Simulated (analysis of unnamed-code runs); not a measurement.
# Configuration coordinates: W_Na in Na₂WO₄

W on a Na site (W_Na) in Na₂WO₄ (Fd3̄m), in a supercell of 56 atoms, PBEsol. The upper curve is the defect before it captures an electron that waits at the conduction-band edge, the lower one after the capture. Points are runs on the straight line between the two relaxed structures, lines harmonic fits. The two panels have one scale, with a break between them.

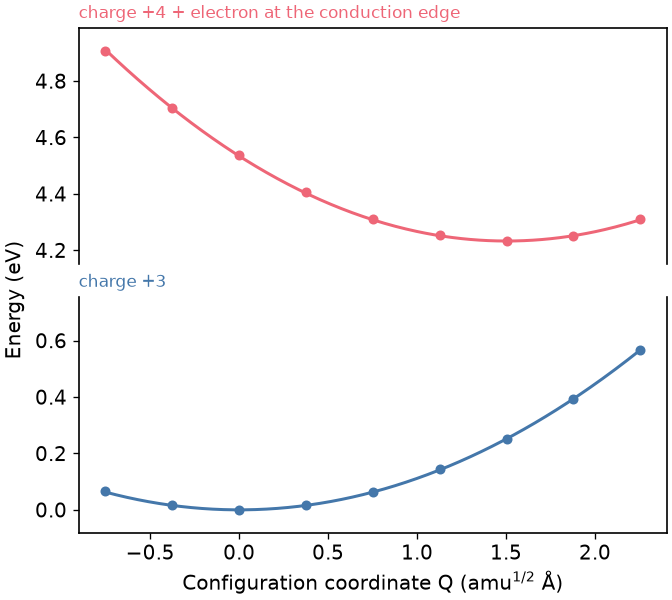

The two minima lie 1.50 amu¹ᐟ² Å apart, and the upper one is 4.23 eV higher. That 4.23 eV is the energy set free when the electron is captured; PBEsol makes gaps too small as a rule, so the true one is probably larger. The fitted curves don't cross, so no thermal barrier can be read off; the rate hangs on how far the vibrational states of the two overlap. The curvatures amount to vibrations of 31 meV below and 33 meV above; with the relaxation energies of 0.25 and 0.30 eV this gives Huang–Rhys factors of 8.3 and 9.1. The diagram follows a single effective mode.

Values given without a source come from calculations.

Wall times in the study that this comes from, which may hold more runs than are used here, all on 4 threads of Arm Neoverse V1, shared host:

| run | level | formula | atoms | charge | k-mesh | cutoff | runs | wall time |
| --- | --- | --- | --- | --- | --- | --- | --- | --- |
| relaxation of atoms | PBEsol | Na15W9O32 | 56 | +3 | 1×1×1 | 420 eV | 1 | 76 s |
| relaxation of atoms | PBEsol, spin-polarised | Na15W9O32 | 56 | +4 | 1×1×1 | 420 eV | 1 | 87 s |
| relaxation of atoms | PBEsol, spin-polarised | Na15W9O32 | 56 | +3 | 1×1×1 | 420 eV | 1 | 4.9 min |
| write-host-input (post-processing) | PBEsol | Na2WO4 | 14 | 0 | – | – | 2 | 0.62 to 0.79 s each |
| relaxation of atoms | PBEsol | Na2WO4 | 56 | 0 | 1×1×1 | 420 eV | 1 | 16 s |
| SCF, from a saved state | PBEsol | Na15W9O32 | 56 | +3 | 1×1×1 | 420 eV | 1 | 5.9 s |
| SCF, from a saved state | PBEsol, spin-polarised | Na15W9O32 | 56 | 0 | 1×1×1 | 420 eV | 3 | 22 to 30 s each |
| SCF and fields at the nuclei, from a saved state | PBEsol, spin-polarised | Na15W9O32 | 56 | +4 | 1×1×1 | 420 eV | 1 | 15 s |
| SCF and fields at the nuclei, from a saved state | PBEsol, spin-polarised | Na15W9O32 | 56 | +3 | 1×1×1 | 420 eV | 1 | 19 s |
| SCF | PBEsol | Na2WO4 | 56 | 0 | 1×1×1 | 420 eV | 1 | 11 s |
| SCF and bands | PBEsol | Na2WO4 | 14 | 0 | 5×5×5 | 420 eV | 1 | 7.1 s |
| place-levels (post-processing) | PBEsol | Na15W9O32 | 56 | 0 | – | – | 1 | 0.49 s |
| SCF, from a saved state | PBEsol, spin-polarised | Na15W9O32 | 56 | +4 | 1×1×1 | 420 eV | 9 | 6.9 to 19 s each |
| SCF, from a saved state | PBEsol, spin-polarised | Na15W9O32 | 56 | +3 | 1×1×1 | 420 eV | 9 | 11 to 25 s each |

Each time is that of one step. Some steps read the files of earlier runs, which need not all be listed here.
